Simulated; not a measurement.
# How the atoms sit in Ag₃SI

Ag₃SI, cubic, space group Pm3̄m (No. 221), a = 4.869 Å. The picture shows the structure after relaxing cell and atoms with PBEsol.

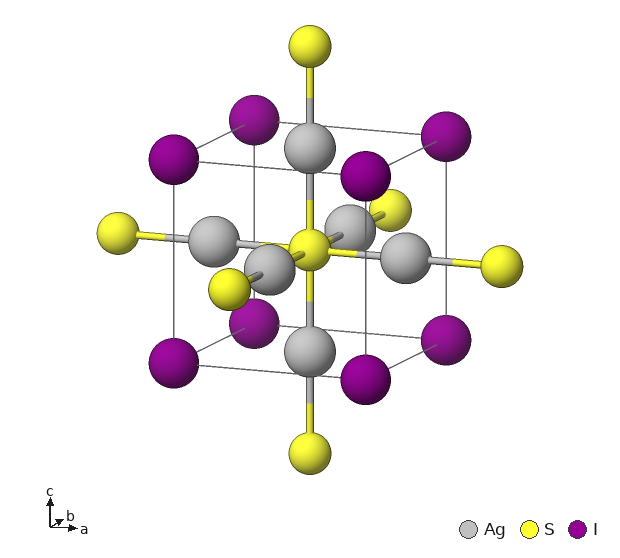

Thin lines mark the conventional cell. Atoms beyond the cell are drawn where they complete the neighbours of those inside.

Each Ag has two S neighbours, 2.43 Å away, in a straight line. Each S is bound to six Ag.

The conventional cell holds 1 formula unit in 115.5 Å³, which makes a density of 6.94 g/cm³.

The run (cell relaxation, PBEsol, Ag3SI, 5 atoms, k-mesh 6×6×6, cutoff 420 eV) took 3.8 s on 4 threads of Arm Neoverse V2, shared host.
